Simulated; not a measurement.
## InHg: single-point calculation

InHg (R-3m, 2 atoms in the cell), computed with DFT, PBEsol, PAW with the program's default frozen-core files, fully relativistic files with spin-orbit coupling; levels and slopes on a fine mesh.

The structure derives from an entry of the Crystallography Open Database. It belongs to a series of runs on one base structure; here: spin-orbit coupling on, PAW files. Figures and captions count atoms from 1; the log counts them from 0 in places.

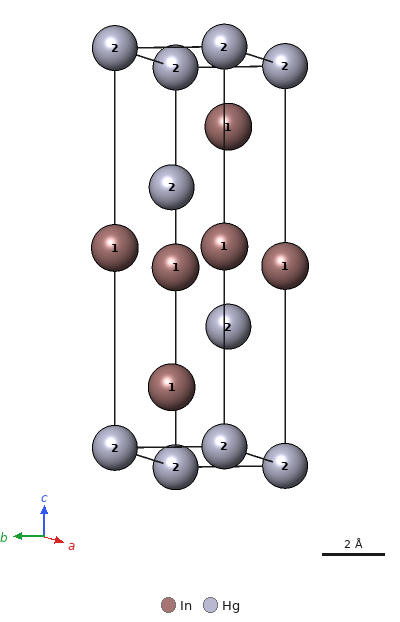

Figure 1. The structure as given in the input (spheres-only view of the cell 3 times as large as that of the calculation, set on its symmetry axes, seen at an oblique angle; atoms are numbered from 1 in the order of the input).

**Input**
```yaml
crystal:
  lattice:
    - [1.78464198577, 1.03036353089, 4.43476071411]
    - [-1.78464198577, 1.03036353089, 4.43476071411]
    - [0.0, -2.06072706178, 4.43476071411]
  atoms:
    - { symbol: In, position: [0.5, 0.5, 0.5] }
    - { symbol: Hg, position: [0.0, 0.0, 0.0] }
kpoints:
  mp_grid: { grid: [10, 10, 10] }
scf:
  occupations: { method: fermi_dirac, width: 0.1 }
hamiltonian:
  xc: pbesol
  pseudopotentials: { kind: paw_fr }
magnetization:
  noncollinear: true
  spin_orbit: true
output:
  forces: true
  stress: true
  eigenvalues: true
  eigenstates:
    nscf_kmesh: { grid: [14, 14, 14] }
    de_dk: true
    e_range: [-14, 14]
checkpoint:
  write: ck
  write_wavefunctions: false
```

Run on 1 thread of Arm Neoverse V1, 24 GiB of memory available, shared host.

Command:
```bash
dft run input.yaml --threads 1 --pin off --max-ram 3072MiB --backend cpu --events-out ev --progress --plain --runs-dir out
```

**What the program printed**
```
Engine: dft, aarch64-unknown-linux-gnu
Pseudopotentials: kind: paw_fr
Pseudopotential: In, paw_fr, valence charge 13, recommended cutoff 420 eV (normal), In.paw#standard-fr
Pseudopotential: Hg, paw_fr, valence charge 20, recommended cutoff 420 eV (normal), Hg.paw#standard-fr
Functional definition: PBEsol
  exchange = pbesol_x
  correlation = pbesol_c
non-collinear run that drives no moment, with spin-orbit: no starting moment large enough to seed its density (crystal.atoms[].spin), no starting occupations that ask for one, no magnetisation constraint and no magnetic field, so the semilocal B_xc is pinned to zero
Crystal: 2 atoms, lattice volume = 48.929 Å³
Basis set: ecut = 420 eV, 945 PW (Γ), exchange–correlation on 72×72×72 points (8 copies of the dense FFT grid, shifted against one another)
Bands: 42, of which v1, the nominal top of the filled ones, is band 33 counted from 1 (32 counted from 0)
Symmetry: 12 space group operations + 12 with time reversal
Magnetic group: BNS 166.98 (UNI 1328), of the structure as read, at distance tolerance 3.7e-5 Å
k-points: 116 of 1000
Projection manifold: j_resolved (fully-relativistic pseudo-atomic orbitals)
Non-local potential: In, projectors of the file, l = 0: 2, l = 1: 4, l = 2: 4, l = 3: 4
Non-local potential: Hg, projectors of the file, l = 0: 3, l = 1: 4, l = 2: 4, l = 3: 2
PAW form: soft (Blöchl's): semilocal exchange-correlation on the pseudo side does not see the compensation charge
PAW frozen core: In, regenerated for the run's functional, and the local potential with it (the file was generated under x = pbe(κ = 0.804, μ = 0.2195149727645171), c = pbe(β = 0.06672455060314922))
PAW frozen core: Hg, regenerated for the run's functional, and the local potential with it (the file was generated under x = pbe(κ = 0.804, μ = 0.2195149727645171), c = pbe(β = 0.06672455060314922))
PAW one-centre angular grid: In, 590 points (default); XC on 64 Gauss nodes
PAW one-centre angular grid: Hg, 590 points (default); XC on 64 Gauss nodes
Initial density: superposition of atomic densities (chi_scale 0.1, normalization cell, long waves kept (reshape's long-wave potential 0.00 eV rms))
Initial wavefunctions: pseudopotential atomic-orbital guess
Functional: x = pbesol(κ = 0.804, μ = 0.12345679012345678), c = pbesol(β = 0.046)
SCF iter   1: F=—  HF=-19235.752172 eV  |F-HF|=—  |Δ(HF+E_count)|=         —  Δρ=4.58e-2  dr2=1.73e0  dr2_m=0.00e0 (ungated)  ethr=3.10e-3  |M|=0.00e0 ∫|m|=0.00e0 μB  |m|>n=0.0e0 m-floor=0.0e0 τ_xc=0.0e0  β_m=0.30  ⟨swp⟩=8.0  Hψ=11716  notcnv=0  defer=10
preconditioner: auto → Kerker (q_TF=auto, 2.555 Å⁻¹)  [metal: Δε(μ)=0.137 eV  Ē_g=13.945 eV  σ=0.100 eV  W_gap=0.33  n_scr=14 (ndim 8)  ℏωp=26.5 eV  f_vac=0.000  D(μ)=0.72/eV (n_scr^D=2)]
spin=Noncollinear: Kerker preconditioning applied to the charge; magnetization (m_x, m_y, m_z) channels mix plain (no charge-response kernel on spin).
SCF iter   2: F=—  HF=-19235.487283 eV  |F-HF|=—  |Δ(HF+E_count)|=   2.65e-1  Δρ=2.97e-2  dr2=8.11e-1  dr2_m=0.00e0 (ungated)  ethr=3.10e-3  |M|=0.00e0 ∫|m|=0.00e0 μB  |m|>n=0.0e0 m-floor=0.0e0 τ_xc=0.0e0  β_m=0.58  ⟨swp⟩=2.0  Hψ=3201  notcnv=0  defer=212
SCF iter   3: F=—  HF=-19235.255772 eV  |F-HF|=—  |Δ(HF+E_count)|=   2.32e-1  Δρ=7.59e-3  dr2=4.04e-2  dr2_m=0.00e0 (ungated)  ethr=2.46e-3  |M|=0.00e0 ∫|m|=0.00e0 μB  |m|>n=0.0e0 m-floor=0.0e0 τ_xc=0.0e0  β_m=0.79  ⟨swp⟩=2.1  Hψ=3541  notcnv=0  defer=248
SCF iter   4: F=—  HF=-19235.247060 eV  |F-HF|=—  |Δ(HF+E_count)|=   8.71e-3  Δρ=1.28e-3  dr2=2.08e-3  dr2_m=0.00e0 (ungated)  ethr=1.22e-4  |M|=0.00e0 ∫|m|=0.00e0 μB  |m|>n=0.0e0 m-floor=0.0e0 τ_xc=0.0e0  β_m=0.88  ⟨swp⟩=2.7  Hψ=4716  notcnv=0  defer=270
SCF iter   5: F=—  HF=-19235.246539 eV  |F-HF|=—  |Δ(HF+E_count)|=   5.21e-4  Δρ=5.40e-4  dr2=3.52e-4  dr2_m=0.00e0 (ungated)  ethr=6.29e-6  |M|=0.00e0 ∫|m|=0.00e0 μB  |m|>n=0.0e0 m-floor=0.0e0 τ_xc=0.0e0  β_m=0.94  ⟨swp⟩=3.0  Hψ=3812  notcnv=0  defer=270
SCF iter   6: F=—  HF=-19235.246452 eV  |F-HF|=—  |Δ(HF+E_count)|=   8.63e-5  Δρ=2.17e-4  dr2=3.46e-5  dr2_m=0.00e0 (ungated)  ethr=1.07e-6  |M|=0.00e0 ∫|m|=0.00e0 μB  |m|>n=0.0e0 m-floor=0.0e0 τ_xc=0.0e0  β_m=0.97  ⟨swp⟩=2.8  Hψ=3747  notcnv=0  defer=270
SCF iter   7: F=—  HF=-19235.246445 eV  |F-HF|=—  |Δ(HF+E_count)|=   7.39e-6  Δρ=4.42e-5  dr2=9.08e-7  dr2_m=0.00e0 (ungated)  ethr=1.05e-7  |M|=0.00e0 ∫|m|=0.00e0 μB  |m|>n=0.0e0 m-floor=0.0e0 τ_xc=0.0e0  β_m=0.98  ⟨swp⟩=2.0  Hψ=3735  notcnv=0  defer=270
SCF iter   8: F=—  HF=-19235.246463 eV  |F-HF|=—  |Δ(HF+E_count)|=   1.85e-5  Δρ=1.37e-5  dr2=9.07e-8  dr2_m=0.00e0 (ungated)  ethr=2.75e-9  |M|=0.00e0 ∫|m|=0.00e0 μB  |m|>n=0.0e0 m-floor=0.0e0 τ_xc=0.0e0  β_m=0.99  ⟨swp⟩=2.8  Hψ=3791  notcnv=0  defer=270
SCF iter   9: F=—  HF=-19235.246463 eV  |F-HF|=—  |Δ(HF+E_count)|=   9.19e-9  Δρ=3.42e-6  dr2=5.27e-9  dr2_m=0.00e0 (ungated)  ethr=2.75e-10  |M|=0.00e0 ∫|m|=0.00e0 μB  |m|>n=0.0e0 m-floor=0.0e0 τ_xc=0.0e0  β_m=1.00  ⟨swp⟩=2.0  Hψ=3162  notcnv=0  defer=270
SCF iter  10: F=—  HF=-19235.246463 eV  |F-HF|=—  |Δ(HF+E_count)|=  9.46e-11  Δρ=6.19e-7  dr2=2.14e-10  dr2_m=0.00e0 (ungated)  ethr=1.60e-11  |M|=0.00e0 ∫|m|=0.00e0 μB  |m|>n=0.0e0 m-floor=0.0e0 τ_xc=0.0e0  β_m=1.00  ⟨swp⟩=2.2  Hψ=4062  notcnv=0  defer=270
SCF iter  11: F=—  HF=-19235.246463 eV  |F-HF|=—  |Δ(HF+E_count)|=  2.18e-11  Δρ=1.50e-7  dr2=1.58e-11  dr2_m=0.00e0 (ungated)  ethr=1.00e-12  |M|=0.00e0 ∫|m|=0.00e0 μB  |m|>n=0.0e0 m-floor=0.0e0 τ_xc=0.0e0  β_m=1.00  ⟨swp⟩=1.1  Hψ=2304  notcnv=0  defer=270
SCF iter  12: F=-19235.246463 eV  HF=-19235.246463 eV  |F-HF|=7.28e-12  |Δ(HF+E_count)|=  3.64e-12  Δρ=2.81e-8  dr2=4.49e-13  dr2_m=0.00e0 (ungated)  ethr=1.00e-12  |M|=0.00e0 ∫|m|=0.00e0 μB  |m|>n=0.0e0 m-floor=0.0e0 τ_xc=0.0e0  ⟨swp⟩=10.5  Hψ=10804  notcnv=0
SCF 1 converged in 12 iterations: F = -19235.246463 eV  dr2 = 4.49e-13
  greatest PAW one-centre occupation: 1.000 electrons in one spin orbital (limit 2), on the Hg atom at site 1 (counted from 0), in its partial waves of l = 0
```

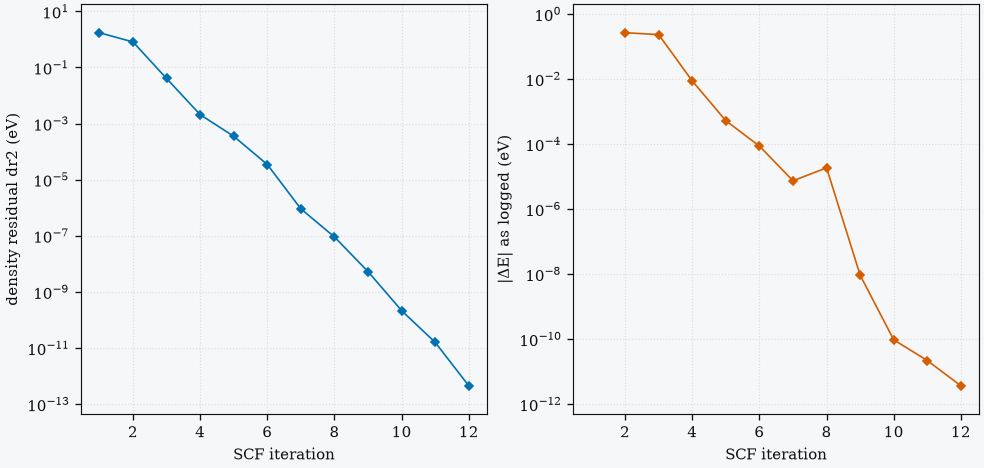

Figure 2. Convergence of the self-consistent field: density residual dr2 and size of the energy change against the SCF iteration. The residual falls at every step.

```
NSCF: frozen V_eff on 288 k-points
SCF converged after 12 iterations
Magnetization: |M| = 0.0000 μB,  M = (+0.0000, +0.0000, +0.0000) μB
Absolute magnetization: 0.0000 μB (∫|m|)
  site 0: m = (+0.0000, +0.0000, +0.0000) μB, |m| = 0.0000 μB  (R = 1.25 Å)
  site 1: m = (+0.0000, +0.0000, +0.0000) μB, |m| = 0.0000 μB  (R = 1.25 Å)
Free energy (F): -19235.246463 eV
Harris-Foulkes:  -19235.246463 eV  (|F-HF|=7.28e-12)
Internal energy: -19235.223563 eV  (E = F + TS)
E sigma→0 (E₀):  -19235.235013 eV
Entropy (-TS):   -0.022900 eV (-11.450 meV/atom)
Fermi energy:    12.573906 eV
--- Per-component energies (eV) ---
  E_band       = -439.060160
  E_kinetic    = 846.804388
  E_local      = -3776.966068  (includes V_loc(G=0)·N_el)
  E_nonlocal   = 427.448806
  E_hartree    = 1581.606248
  E_xc         = -434.002587
  E_vxc        = -363.451179  (∫ρ·V_xc dr)
  E_paw        = -13913.440668  (= ΣΔE_a)
  E_vpaw       = -736.109444  (= ΣTr[D̂ρ^β])
  E_aug_tail   = 0.000862  (compensation charges beyond the density's cutoff)
  E_ewald      = -3967.248037
  E_core_change = 0.573492  (= ΣΔE_core)
  E_smearing   = -0.022900  (= −TS)
  E_closure    = 0.000000  (closes the sum)
  Σ components = -19235.246463   (vs F -19235.246463, Δ=0.00e0)
--- Forces (eV/Å), atoms counted from 1 ---
  atom   1  In    -0.00000000     0.00000000     0.00000000
  atom   2  Hg     0.00000000     0.00000000    -0.00000000
  max |Σ_I F_I| component: 1.68e-29 eV/Å
--- Stress (GPa, compression-positive) ---
       -0.564664       0.000000       0.000000
        0.000000      -0.564664       0.000000
        0.000000       0.000000      -1.377712
  P = ⅓ Tr σ = -0.8357 GPa (-8.357 kbar)
--- Band table (eV; the first three rows and the last of 116) ---
  k-point 0: bands = ["-102.4179", "-102.4179", "-64.4981", "-64.4981", "-46.1518", "-46.1518", "-46.1134", "-46.1134", "-2.4434", "-2.4434", "-2.4215", "-2.4215", "-1.6214", "-1.6214", "-1.5796", "-1.5796", "-1.5433", "-1.5433", "2.9723", "2.9723", "4.3947", "4.3947", "4.4579", "4.4579", "6.1037", "6.1037", "6.2264", "6.2264", "6.4283", "6.4283", "11.3907", "11.3907", "12.9303", "12.9303", "18.7652", "18.7652", "19.5720", "19.5720", "22.0522", "22.0522", "22.2459", "22.2459"]
  k-point 1: bands = ["-102.4179", "-102.4179", "-64.4982", "-64.4982", "-46.1519", "-46.1519", "-46.1140", "-46.1140", "-2.4387", "-2.4387", "-2.4185", "-2.4185", "-1.6142", "-1.6142", "-1.5743", "-1.5743", "-1.5451", "-1.5451", "3.1471", "3.1471", "4.4020", "4.4020", "4.4603", "4.4603", "6.0953", "6.0953", "6.2381", "6.2381", "6.3846", "6.3846", "11.4481", "11.4481", "13.2054", "13.2054", "17.7967", "17.7967", "19.0616", "19.0616", "21.2797", "21.2797", "21.7492", "21.7492"]
  k-point 2: bands = ["-102.4178", "-102.4178", "-64.4983", "-64.4983", "-46.1523", "-46.1523", "-46.1155", "-46.1155", "-2.4292", "-2.4292", "-2.4100", "-2.4100", "-1.6008", "-1.6008", "-1.5631", "-1.5631", "-1.5395", "-1.5395", "3.6401", "3.6401", "4.4017", "4.4017", "4.4934", "4.4934", "6.0803", "6.0803", "6.2237", "6.2237", "6.3637", "6.3637", "11.5408", "11.5408", "13.9402", "13.9402", "15.7028", "15.7028", "18.5458", "18.5458", "19.5139", "19.5139", "20.9443", "20.9443"]
  k-point 115: bands = ["-102.4179", "-102.4179", "-64.4981", "-64.4981", "-46.1519", "-46.1519", "-46.1134", "-46.1134", "-2.4320", "-2.4320", "-2.3982", "-2.3982", "-1.6003", "-1.6003", "-1.5556", "-1.5556", "-1.5136", "-1.5136", "4.3046", "4.3046", "4.3940", "4.3940", "5.0979", "5.0979", "5.2704", "5.2704", "6.1481", "6.1481", "6.3258", "6.3258", "6.3513", "6.3513", "20.0660", "20.0660", "20.2646", "20.2646", "20.5888", "20.5888", "21.6850", "21.6850", "21.7863", "21.7863"]
--- Fermi surface from the table of eigenstates, both spin states counted (twice the sheets' area in a run without spin) ---
  How far the three rows differ hints at the mesh's error and does not bound it.
  reading                E - E_F (eV)   area (Å⁻²)  resistivity times mean free path along x, y, z (Ω·m²), under one mean free path over the surface
  by tetrahedra                0.0575       33.146  9.3636e-16  9.3636e-16  8.9548e-16
  by the states' slopes        0.0211       36.177  8.7943e-16  8.7943e-16  7.8377e-16
  on every second point        0.1646       31.686  1.0008e-15  1.0008e-15  9.0007e-16
```

**Key numbers**

```json
{"quantity": "outcome", "value": "converged"}
{"quantity": "space group (tolerance 0.01 Å)", "value": "R-3m (166)"}
{"quantity": "electrons treated", "value": "33"}
{"quantity": "free energy", "value": "−19235.2465 eV"}
{"quantity": "Fermi energy", "value": "12.574 eV"}
{"quantity": "net moment of the cell", "value": "0.00 μB"}
{"quantity": "integrated absolute moment", "value": "0.00 μB"}
{"quantity": "pressure", "value": "−0.84 GPa"}
{"quantity": "largest force (length of the vector)", "value": "under 0.001 eV/Å"}
{"quantity": "wall time", "value": "3.3 min"}
{"quantity": "peak memory", "value": "0.8 GiB"}
```
